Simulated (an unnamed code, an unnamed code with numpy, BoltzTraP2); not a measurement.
## AgI: |S| of electrons against n = N_ionised, fitted and tested on a withheld row

System: AgI, 1 Ag and 1 I in the cell, space group Fm-3m. Cell as run: a = 4.171, b = 4.171, c = 4.171 Å, angles 60.0, 60.0, 60.0°, 2 atoms. From the study “AgI: polar coupling, polarons and model mobilities”.

Method: DFT LDA, scalar-relativistic, plane waves, PAW (unnamed code). Settings shared by all rows: cutoff 420 eV. The relaxation-time mobilities include in-scattering, computed again from the inputs after a first pass without it. The continuum model cannot tell whether a carrier traps itself on a few atoms, as holes do in many halides and oxides. Two models stand side by side: the polaron model dresses the carrier and counts polar modes alone, while the relaxation-time model keeps the bare mass and adds acoustic and impurity scattering, so their mobilities need not agree. Hellwarth's formula also reads low where kT is well under the phonon energy, by about 3kT/2ħω. These are closed-form models on parabolic, isotropic bands, good for trends.

Parabolic valleys; elastic rates added, polar scattering with in-scattering (Rode's ladder).

The table, with one value held back:

| n = N_ionised (cm⁻³) | \|S\| of electrons (μV/K) |
| --- | --- |
| 1.000e15 | 1036 |
| 1.000e16 | 838 |
| 1.000e17 | ? |
| 1.000e18 | 448 |
| 1.000e19 | 256 |
| 1.000e20 | 93 |

Q: Fit the rows given and predict the |S| of electrons at n = N_ionised = 1.000e17 cm⁻³.

**Law.** For a non-degenerate semiconductor the Seebeck coefficient moves by (k/e) ln 10 = 198 μV/K for each decade of carriers, a straight line in log10 n. Only rows with |S| over 200 μV/K (a picked bound, near the onset of degeneracy) and past any maximum of |S| are used. In symbols, S = c0 + c1 log10 n, with |S| of electrons in μV/K.

**Fit.** Least squares on 4 rows: the means are 17 for log10 n and 644.5 for the value; the sums about the means are Sxx = 10 and Sxy = -1950. So c1 = Sxy/Sxx = -195 and c0 = 644.5 − c1 × 17 = 3959.5.

| n = N_ionised (cm⁻³) | log10 n | computed | fit | computed − fit |
| --- | --- | --- | --- | --- |
| 1.000e15 | 15 | 1036 | 1034.5 | 1.5 |
| 1.000e16 | 16 | 838 | 839.5 | -1.5 |
| 1.000e18 | 18 | 448 | 449.5 | -1.5 |
| 1.000e19 | 19 | 256 | 254.5 | 1.5 |

The slope is -195 μV/K a decade, 98 % of the non-degenerate 198.

**Prediction.** At n = N_ionised = 1.000e17 cm⁻³, log10 n = 17, so the law predicts 644.5 μV/K. The computed value is 641 μV/K, 3.5 below the prediction (0.5 % of it). The row lies between fitted rows, so this is an interpolation. The miss is 2.3 times the rms residual of the fit, 1.5.

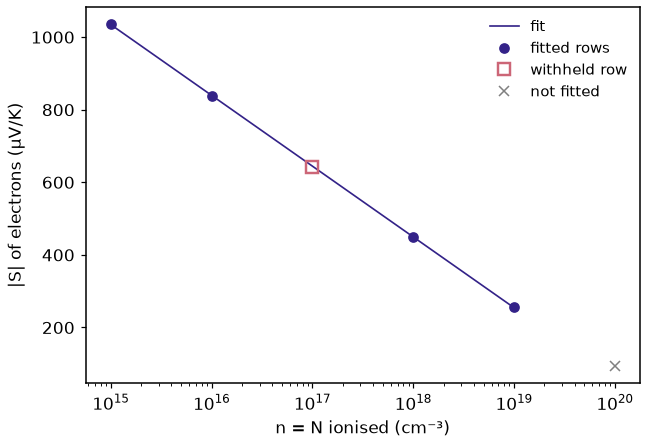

The rows, the fitted law and the withheld row.

Measured cost of this study's runs, whether or not they are used above (LDA, AgI, 2 atoms), all on 2 threads of Intel Xeon Platinum 8259CL at 2.50GHz (Skylake/Cascade Lake), shared host:

| program | run | k-mesh | cutoff | dense mesh | runs | wall time |
| --- | --- | --- | --- | --- | --- | --- |
| unnamed code | SCF | 6×6×6 | 420 eV | – | 1 | 4.6 s |
| unnamed code | cell relaxation | 10×10×10 | 420 eV | – | 3 | 3.1 to 7.6 s each |
| unnamed code | SCF, dense-mesh levels and bands, from a saved state | 10×10×10 | 420 eV | 20×20×20 | 1 | 6 s |
| unnamed code | SCF and states at listed k-points, from a saved state | 10×10×10 | 420 eV | – | 1 | 3.9 s |
| BoltzTraP2 | BoltzTraP2 interpolation and integration | – | – | 20×20×20 | 1 | 7.3 s |
| unnamed code | SCF and states at listed k-points | 8×8×8 | 420 eV | – | 6 | 1.6 to 2.7 s each |
| unnamed code | SCF | 8×8×8 | 420 eV | – | 2 | 1.7 to 3.7 s each |
| unnamed code | DFPT phonons | 10×10×10 | 420 eV | – | 1 | 58 s |

[Hosts, paths, dates, database ids (printed as entryN), source tags and the programs' standing remarks are cut or masked in the printed files.]
